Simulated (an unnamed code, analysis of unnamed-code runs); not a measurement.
**A defect in a sheet: Cd_S (site 1) in monolayer CdPS3**

We look for the structure, spin, formation energy and gap states of neutral Cd_S (site 1) in monolayer CdPS3. Model: a cell of 40 host atoms with 1 S taken out and 1 Cd put in.

Method: plane-wave PAW DFT, PBE, LDA and PBEsol; supercells relaxed in a periodic cell with vacuum, the primitive cell and the final single points with the Coulomb interaction cut along the normal, in the unnamed code.

### Step 1. The structure

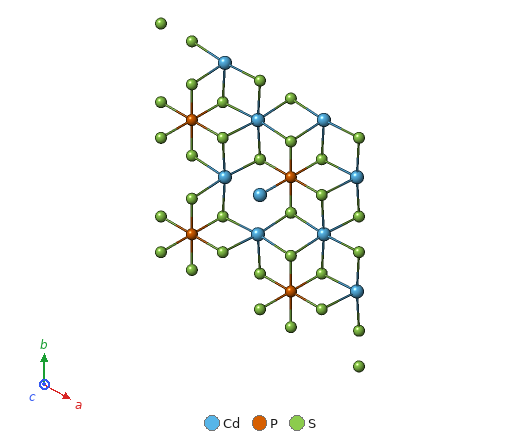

The starting structure, seen from above (cadmium blue, phosphorus orange, sulfur green). Bonds to atoms that aren't drawn are left out. Some periodic images of atoms are drawn too.

The cell holds 40 atoms: 9 Cd, 8 P and 23 S. Its edges and angles: a = 12.590 Å, b = 12.590 Å, c = 34.000 Å, α = 90.0°, β = 90.0°, γ = 120.0°. It derives from CdPS3 (CdPS3 monolayer (from C2/m)), repeated 2×2×1. Vacuum lies along c. Nearest the centre at fractional (0.344, 0.344, 0.550): Cd6 at 0.00 Å, P33 at 2.05 Å, Cd2 at 2.76 Å, Cd1 at 2.76 Å, S25 at 3.40 Å, S17 at 3.40 Å, P34 at 3.45 Å, S5 at 3.76 Å.

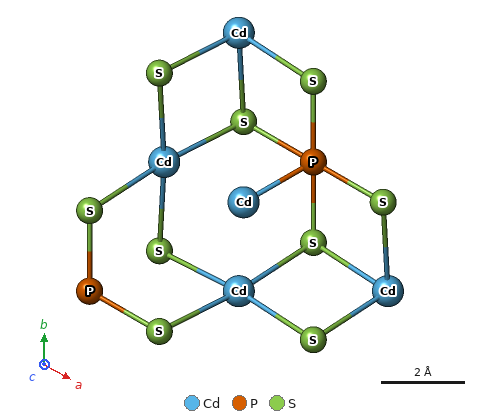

The atoms within 5 Å of the centre.

Structure file:

```xyz
40
Lattice="12.5899 0.0009 0.0000 -6.2938 10.9038 0.0000 0.0000 0.0000 34.0000" Properties=species:S:1:pos:R:3
Cd   -0.0002    3.6354   17.0000
Cd    3.1485    1.8174   17.0000
P    -0.0003   -0.0005   18.1276
P     0.0005    0.0009   15.8724
S    -1.1837    5.4510   18.7050
Cd    2.1655    3.7506   18.7028
S     5.3126    1.7002   18.7050
S    -2.1643    3.7526   15.2950
S     0.9828    1.7022   15.2972
S     4.3320    0.0018   15.2950
Cd   -3.1471    9.0873   17.0000
Cd    0.0016    7.2693   17.0000
P    -3.1472    5.4515   18.1276
P    -3.1464    5.4528   15.8724
S    -4.3306   10.9029   18.7050
S    -0.9814    9.2025   18.7028
S     2.1657    7.1521   18.7050
S    -5.3112    9.2045   15.2950
S    -2.1641    7.1541   15.2972
S     1.1851    5.4538   15.2950
Cd    6.2947    3.6358   17.0000
Cd    9.4435    1.8179   17.0000
P     6.2947    0.0000   18.1276
P     6.2955    0.0013   15.8724
S     5.1113    5.4514   18.7050
S     8.4604    3.7510   18.7028
S    11.6075    1.7006   18.7050
S     4.1307    3.7531   15.2950
S     7.2778    1.7027   15.2972
S    10.6269    0.0023   15.2950
Cd    3.1478    9.0878   17.0000
Cd    6.2966    7.2698   17.0000
P     3.1478    5.4519   18.1276
P     3.1486    5.4533   15.8724
S     1.9644   10.9033   18.7050
S     5.3135    9.2030   18.7028
S     8.4606    7.1526   18.7050
S     0.9838    9.2050   15.2950
S     4.1309    7.1546   15.2972
S     7.4800    5.4542   15.2950
```

The cell's shortest repeat is 12.6 Å.

### Step 2. The perfect sheet

One layer is cut from the bulk crystal and relaxed, atoms and in-plane cell, with the Coulomb interaction cut along the normal so that the layer doesn't feel its images.

Contents of cell/input.yaml:

```yaml
crystal:
  lattice:
    - [6.25337, 0.0, 0.0]
    - [-3.126493, 5.415687, 0.0]
    - [0.0, 0.0, 27.381099]
  atoms:
    - { symbol: Cd, position: [0.3330523, 0.667027, 0.5] }
    - { symbol: Cd, position: [0.667027, 0.3330523, 0.5] }
    - { symbol: P, position: [0.0, 0.0, 0.5408714] }
    - { symbol: P, position: [7.93e-05, 7.93e-05, 0.4591286] }
    - { symbol: S, position: [0.3106366, 0.9997647, 0.5617415] }
    - { symbol: S, position: [0.6886563, 0.6886563, 0.5614165] }
    - { symbol: S, position: [0.9997647, 0.3106366, 0.5617415] }
    - { symbol: S, position: [0.0003146, 0.6894427, 0.4382585] }
    - { symbol: S, position: [0.311423, 0.311423, 0.4385835] }
    - { symbol: S, position: [0.6894427, 0.0003146, 0.4382585] }
  periodic: [true, true, false]
basis:
  ecutwfc: 420
  xc_grid: 2
hamiltonian:
  xc: pbe
kpoints:
  mp_grid: { grid: [6, 6, 1] }
scf:
  occupations: { method: fermi_dirac, width: 0.02 }
  max_iter: 60
relax:
  f_tol: 0.005
  max_steps: 60
  cell: {}
output:
  forces: true
checkpoint:
  write: "../cell.run"
  compress: false
  write_wavefunctions: false
  write_every: 100000
```

On the command line:

```bash
$ dft run input.yaml --threads 4 --pin off --max-ram 10362MiB --backend cpu --events-out ev --progress --plain --runs-dir out
```

Numbers of over 12 decimals in the logs are rounded to 6 here.

Output:

```text
[... repeated set-up lines and file paths are left out, and long positions are rounded to six places ...]
Warning: crystal.periodic: the lattice vector that does not repeat stood 0.000° off the slab's normal, 27.381 Å along it as the deck builds it. [...]
crystal.periodic: the lattice vector that does not repeat stood 0.000° off the slab's normal, 27.381 Å along it as the deck builds it. [...]
Engine: dft, aarch64-unknown-linux-gnu
Pseudopotentials: kind: paw
Pseudopotential: Cd, paw, valence charge 20, recommended cutoff 420 eV (normal), Cd.paw
Pseudopotential: P, paw, valence charge 5, recommended cutoff 420 eV (normal), P.paw
Pseudopotential: S, paw, valence charge 6, recommended cutoff 420 eV (normal), S.paw
Functional definition: PBE
  parameter kappa = 0.804
  parameter beta = 0.066725
  exchange = pbe_x(kappa = kappa, mu = beta*pi^2/3)
  correlation = pbe_c(beta = beta)
Crystal: 10 atoms, lattice volume = 1035.028 Å³
Basis set: ecut = 420 eV, 20251 PW (Γ), exchange–correlation on 90×90×432 points (8 copies of the dense FFT grid, shifted against one another)
Bands: 53, of which v1, the nominal top of the filled ones, is band 43 counted from 1 (42 counted from 0)
Symmetry: 4 space group operations
Space group: C2/m (ITA 12), of the structure as read, at distance tolerance 1.0e-4 Å
k-points: 13 of 36
Non-local potential: Cd, projectors of the file, l = 0: 3, l = 1: 2, l = 2: 2, l = 3: 1
Non-local potential: P, projectors of the file, l = 0: 2, l = 1: 2, l = 2: 2
Non-local potential: S, projectors of the file, l = 0: 2, l = 1: 2, l = 2: 2
PAW form: soft (Blöchl's): semilocal exchange-correlation on the pseudo side does not see the compensation charge
PAW one-centre angular grid: Cd, 590 points (default); XC on 64 Gauss nodes
PAW one-centre angular grid: P, 110 points (default); XC on 64 Gauss nodes
PAW one-centre angular grid: S, 110 points (default); XC on 64 Gauss nodes
Initial density: superposition of atomic densities (neutral atoms: chi_scale 0, normalization atom), corrected by the library's trained network
Initial wavefunctions: pseudopotential atomic-orbital guess
Functional: x = pbe(κ = 0.804, μ = 0.219515), c = pbe(β = 0.066725)
SCF iter   1: F=—  HF=-23436.768653 eV  |F-HF|=—  |Δ(HF+E_count)|=         —  Δρ=5.39e-4  dr2=2.36e-3  ethr=1.77e-3  ⟨swp⟩=16.9  Hψ=4617  notcnv=0  defer=1
preconditioner: auto → Resta (q_TF=auto, 1.802 Å⁻¹)  ε∞=1.9  [insulator: Δε(μ)=1.961 eV  Ē_g=10.356 eV  σ=0.020 eV  W_gap=1.00  n_scr=94 (ndim 8)  ℏωp=9.7 eV  f_vac=0.765  D(μ)=0.00/eV (n_scr^D=0)  ε∞_Penn≈1.9  vacuum switching on, ρ_ref=7.8e-3 e/Å³]
[...]
basis re-selected at this cell: Δ(F+E_penalty+E_count) = -4.456e-4 eV, ΔP = +0.000 N/m vs the last step (what re-selecting the basis moved, of the pressure what is left beyond the Pulay correction that the steps carried, after the strain that the cell walked [...]
SCF converged after 6 iterations
Free energy (F): -23436.805306 eV
Harris-Foulkes:  -23436.805306 eV  (|F-HF|=6.01e-9)
Internal energy: -23436.805306 eV  (E = F + TS)
E sigma→0 (E₀):  -23436.805306 eV
Fermi energy:    -5.262193 eV
--- Per-component energies (eV) ---
  E_band       = -2123.562144
  E_kinetic    = 1792.011303
  E_local      = -129051.175321  (includes V_loc(G=0)·N_el)
  E_nonlocal   = 306.326555
  E_hartree    = 63522.445928
  E_xc         = -1057.772475
  E_vxc        = -1087.345124  (∫ρ·V_xc dr)
  E_paw        = -12908.787241  (= ΣΔE_a)
  E_vpaw       = -1128.271798  (= ΣTr[D̂ρ^β])
  E_aug_tail   = 0.000045  (compensation charges beyond the density's cutoff)
  E_ewald      = 53960.145900
  E_smearing   = -0.000000  (= −TS)
  E_closure    = 0.000000  (closes the sum)
  Σ components = -23436.805306   (vs F -23436.805306, Δ=0.00e0)
--- Forces (eV/Å), atoms counted from 1 ---
  atom   1  Cd     0.00002814    -0.00001625     0.00000000
  atom   2  Cd    -0.00002814     0.00001625     0.00000000
  atom   3  P     -0.00053789    -0.00093161     0.00439812
  atom   4  P      0.00053789     0.00093161    -0.00439812
  atom   5  S      0.00112409     0.00113812    -0.00100351
  atom   6  S      0.00052456     0.00090852     0.00081463
  atom   7  S      0.00042365     0.00154254    -0.00100351
  atom   8  S     -0.00042365    -0.00154254     0.00100351
  atom   9  S     -0.00052456    -0.00090852    -0.00081463
  atom  10  S     -0.00112409    -0.00113812     0.00100351
  max |Σ_I F_I| component: 0.00e0 eV/Å
--- 2D stress c σ (N/m, compression-positive) ---
        0.004003      -0.002918       0.000000
       -0.002918       0.000634      -0.000000
        0.000000      -0.000000       0.000000
  P = ½ c Tr σ = 0.0023 N/m
--- Relaxed structure (5 steps of the walk, 5 accepted, 1 SCFs on fresh bases) ---
  F+E_penalty+E_count = -23436.80530588 eV   max|allowed force component| = 4.398e-3 eV/Å   (the final SCF, on the basis selected at the relaxed cell)
  cell:  # Å, volume = 1048.9240 Å³
    - [6.294948, 0.000446492, 0]
    - [-3.146894, 5.451920, 0]
    - [0, 0, 30.562200]
  atoms:
    - { symbol: Cd, position: [0.333297, 0.666783, 0.447957] }
    - { symbol: Cd, position: [0.666783, 0.333297, 0.447957] }
    - { symbol: P, position: [-8.583847384443632e-5, -8.583847384443636e-5, 0.484852] }
    - { symbol: P, position: [0.000165, 0.000165, 0.411062] }
    - { symbol: S, position: [0.311770, 0.999798, 0.503746] }
    - { symbol: S, position: [0.687883, 0.687883, 0.503674] }
    - { symbol: S, position: [0.999798, 0.311770, 0.503746] }
    - { symbol: S, position: [0.000281, 0.688310, 0.392168] }
    - { symbol: S, position: [0.312196, 0.312196, 0.392240] }
    - { symbol: S, position: [0.688310, 0.000281, 0.392168] }
```

Elapsed: 51 s, on 4 threads of Arm Neoverse V2, shared host; peak memory 2 GiB; 3.3 min of CPU time.

The in-plane vectors went from 6.253 and 6.253 Å, as in the bulk, to 6.295 and 6.295 Å; the layer is 3.41 Å thick between its outer atoms.

### Step 3. Does the sheet stay flat and symmetric?

The defect-free supercell is relaxed from atoms displaced by 0.08 Å at random. A buckling or a charge-density wave of the sheet itself would otherwise be counted to the defect.

Contents of pristine.relax/input.yaml:

```yaml
crystal:
  lattice:
    - [12.5898961276, 0.0008929833, 0.0]
    - [-6.2937881486, 10.9038395092, 0.0]
    - [0.0, 0.0, 15.0]
  atoms:
    - { symbol: Cd, position: [0.1666482745, 0.3333913755, 0.5] }
    - { symbol: Cd, position: [0.3333913755, 0.1666482745, 0.5] }
    - { symbol: P, position: [-4.29192e-05, -4.29192e-05, 0.5751726562] }
    - { symbol: P, position: [8.25692e-05, 8.25692e-05, 0.4248273438] }
[... 30 atom lines left out ...]
    - { symbol: S, position: [0.6558848927, 0.9998989497, 0.6136697083] }
    - { symbol: S, position: [0.8439415999, 0.8439415999, 0.6135227722] }
    - { symbol: S, position: [0.9998989497, 0.6558848927, 0.6136697083] }
    - { symbol: S, position: [0.5001407003, 0.8441547573, 0.3863302917] }
    - { symbol: S, position: [0.6560980501, 0.6560980501, 0.3864772278] }
    - { symbol: S, position: [0.8441547573, 0.5001407003, 0.3863302917] }
basis:
  ecutwfc: 420
  xc_grid: 2
hamiltonian:
  xc: pbe
kpoints:
  mp_grid: { grid: [2, 2, 1] }
scf:
  occupations: { method: fermi_dirac, width: 0.01 }
  max_iter: 60
output:
  forces: true
relax:
  f_tol: 0.015
  max_steps: 100
  random_displacement: { amplitude: 0.08, seed: 5057 }
```

Output:

```text
[...]
Crystal: 40 atoms, lattice volume = 2059.257 Å³
Basis set: ecut = 420 eV, 40191 PW (Γ), exchange–correlation on 180×180×216 points (8 copies of the dense FFT grid, shifted against one another)
Bands: 212, of which v1, the nominal top of the filled ones, is band 172 counted from 1 (171 counted from 0)
Symmetry: 1 space group operations
k-points: 4
[...]
SCF iter   1: F=—  HF=-93745.726965 eV  |F-HF|=—  |Δ(HF+E_count)|=         —  Δρ=8.87e-4  dr2=1.94e-2  ethr=1.77e-3  ⟨swp⟩=9.2  Hψ=4497  notcnv=0  defer=62
[...]
SCF iter   6: F=-93745.724496 eV  HF=-93745.724495 eV  |F-HF|=1.69e-6  |Δ(HF+E_count)|=   1.90e-6  Δρ=5.18e-6  dr2=7.96e-7  ethr=1.64e-9  ⟨swp⟩=5.0  Hψ=2674  notcnv=0
SCF 1 converged in 6 iterations: F = -93745.724496 eV  dr2 = 7.96e-7
[...]
- { symbol: Cd, position: [0.166690, 0.833606, 0.499759] }
    - { symbol: Cd, position: [0.333477, 0.667014, 0.500208] }
    - { symbol: P, position: [6.209289493930292e-5, 0.500298, 0.575241] }
    - { symbol: P, position: [0.000119, 0.500216, 0.424858] }
    - { symbol: S, position: [0.156054, 1.000033, 0.613783] }
    - { symbol: S, position: [0.343955, 0.844287, 0.613588] }
[...]
- { symbol: Cd, position: [0.666668, 0.333692, 0.499784] }
    - { symbol: Cd, position: [0.833475, 0.167130, 0.500390] }
    - { symbol: P, position: [0.500025, 0.000276, 0.575259] }
    - { symbol: P, position: [0.500158, 0.000309, 0.424884] }
[...]
- { symbol: Cd, position: [0.666823, 0.833686, 0.500374] }
    - { symbol: Cd, position: [0.833285, 0.666721, 0.500257] }
    - { symbol: P, position: [0.499996, 0.500238, 0.575395] }
    - { symbol: P, position: [0.500014, 0.500296, 0.425013] }
[...]
- { symbol: S, position: [1.000110, 0.656337, 0.613582] }
    - { symbol: S, position: [0.500231, 0.844344, 0.386533] }
    - { symbol: S, position: [0.656077, 0.656201, 0.386650] }
    - { symbol: S, position: [0.844254, 0.500396, 0.386338] }
[key lines of the parts left out:]
SCF converged after 7 iterations
Free energy (F): -93747.216935 eV
Fermi energy:    -0.095046 eV
```

It took 1.9 min on 4 threads; peak memory 7.3 GiB.

At a 2×2×1 Γ-centred mesh the symmetric supercell lies within 1 meV an atom of the primitive cell's dense mesh.

It returns to the energy of the symmetric cell, so the symmetric sheet is kept as the host.

### Step 4. Band edges against the vacuum level

With the interaction cut along the normal, the potential far from the sheet is the zero of energy, so band edges and defect states of different cells share one scale, as long as a cell has no dipole along the normal.

Contents of host/input.yaml:

```yaml
crystal:
  lattice:
    - [6.2949480638, 0.0004464916, 0.0]
    - [-3.1468940743, 5.4519197546, 0.0]
    - [0.0, 0.0, 34.0]
  atoms:
    - { symbol: Cd, position: [0.333296549, 0.666782751, 0.5] }
    - { symbol: Cd, position: [0.666782751, 0.333296549, 0.5] }
    - { symbol: P, position: [-8.58385e-05, -8.58385e-05, 0.5331644072] }
    - { symbol: P, position: [0.0001651385, 0.0001651385, 0.4668355928] }
    - { symbol: S, position: [0.3117697854, 0.9997978994, 0.5501484007] }
    - { symbol: S, position: [0.6878831997, 0.6878831997, 0.5500835759] }
    - { symbol: S, position: [0.9997978994, 0.3117697854, 0.5501484007] }
    - { symbol: S, position: [0.0002814006, 0.6883095146, 0.4498515993] }
    - { symbol: S, position: [0.3121961003, 0.3121961003, 0.4499164241] }
    - { symbol: S, position: [0.6883095146, 0.0002814006, 0.4498515993] }
  periodic: [true, true, false]
basis:
  ecutwfc: 420
  xc_grid: 2
hamiltonian:
  xc: pbe
kpoints:
  mp_grid: { grid: [4, 4, 1] }
  band_path: { path: [VBM, CBM], npoints: 1 }
scf:
  occupations: { method: fixed }
  max_iter: 60
output:
  forces: true
  eigenvalues: true
  write_potential: true
  volumetric_format: npy
```

Output:

```text
[...]
Crystal: 10 atoms, lattice volume = 1166.913 Å³
Basis set: ecut = 420 eV, 22841 PW (Γ), exchange–correlation on 90×90×480 points (8 copies of the dense FFT grid, shifted against one another)
Bands: 53, of which v1, the nominal top of the filled ones, is band 43 counted from 1 (42 counted from 0)
Symmetry: 4 space group operations
[...]
k-points: 7 of 16
[...]
SCF iter   1: F=—  HF=-23436.802838 eV  |F-HF|=—  |Δ(HF+E_count)|=         —  Δρ=5.16e-4  dr2=2.53e-3  ethr=1.77e-3  ⟨swp⟩=7.1  Hψ=1819  notcnv=0  defer=50
[...]
SCF iter   7: F=-23436.804271 eV  HF=-23436.804271 eV  |F-HF|=5.05e-9  |Δ(HF+E_count)|=   5.80e-8  Δρ=7.18e-7  dr2=5.68e-9  ethr=1.16e-10  ⟨swp⟩=38.0  Hψ=4992  notcnv=0
SCF 1 converged in 7 iterations: F = -23436.804271 eV  dr2 = 5.68e-9
[...]
NSCF: frozen V_eff on 13 k-points
[...]
SCF converged after 7 iterations
Free energy (F): -23436.804271 eV
[...]
Internal energy: -23436.804271 eV  (E = F + TS)
E sigma→0 (E₀):  -23436.804271 eV
Fermi energy:    -6.387738 eV
[...]
--- Forces (eV/Å), atoms counted from 1 ---
  atom   1  Cd     0.00002012    -0.00001162     0.00000000
  atom   2  Cd    -0.00002012     0.00001162     0.00000000
  atom   3  P     -0.00053233    -0.00092198     0.00525664
  atom   4  P      0.00053233     0.00092198    -0.00525664
  atom   5  S      0.00047374     0.00114120    -0.00138597
  atom   6  S      0.00084643     0.00146599     0.00042617
  atom   7  S      0.00075147     0.00098085    -0.00138597
  atom   8  S     -0.00075147    -0.00098085     0.00138597
  atom   9  S     -0.00084643    -0.00146599    -0.00042617
  atom  10  S     -0.00047374    -0.00114120     0.00138597
  max |Σ_I F_I| component: 0.00e0 eV/Å
--- Band table (eV; the first three rows and the last of 7) ---
[...]
[... further k-points left out ...]
  ° read free of the cell's end (the report's vacuum.weakly_bound_levels)
```

Wall time 29 s (4 threads); peak memory 2.1 GiB.

In the SCF lines HF is the Harris–Foulkes energy and dr2 the Hartree energy of the density residual, in eV; the loop may stop once dr2 is under the threshold and the program's other checks hold. Hψ counts applications of the Hamiltonian.

The band edges were searched for over the zone, on the density of this mesh. The valence top lies 6.22 eV and the conduction bottom 4.32 eV below the vacuum level: a gap of 1.90 eV.

[end of part 1 of 3]

[Logs are printed without paths, hosts, clocks, repeated set-up lines and the standing remarks that a program may print on its own settings, such as how far it seeks lower states.]

[Hosts, paths, dates, database ids (printed as entryN), source tags and the programs' standing remarks are cut or masked in the printed files.]

[Maps of the electrostatic potential energy from the unnamed code leave out the sawtooth potential of an applied field or a dipole correction, so their vacuum need not be flat.]
